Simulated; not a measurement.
# How the atoms sit in Na₃AgO₂

Na₃AgO₂ (space group Ibam, No. 72), with a = 5.511 Å, b = 10.997 Å and c = 6.004 Å. Cell and atoms were relaxed with PBE.

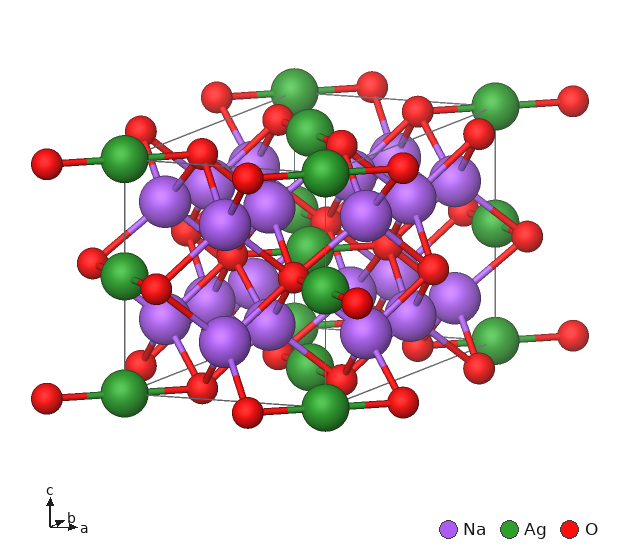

The frame is the conventional cell. Atoms beyond the cell are drawn where they complete the neighbours of those inside.

## Questions

1. How many O atoms surround each Na, and how are they arranged?
2. How many O atoms surround each Ag, and how are they arranged?
3. And seen from O: to which atoms is it bound?

## Answers

1. Four O, at the corners of a distorted tetrahedron, 2.40–2.46 Å away.
2. Two O, in a straight line, 2.11 Å away.
3. To one Ag and six Na.

Run time: 78 s on 4 threads of Arm Neoverse V1, shared host (cell relaxation, PBE, Na3AgO2, 12 atoms, k-mesh 7×7×7, cutoff 420 eV).
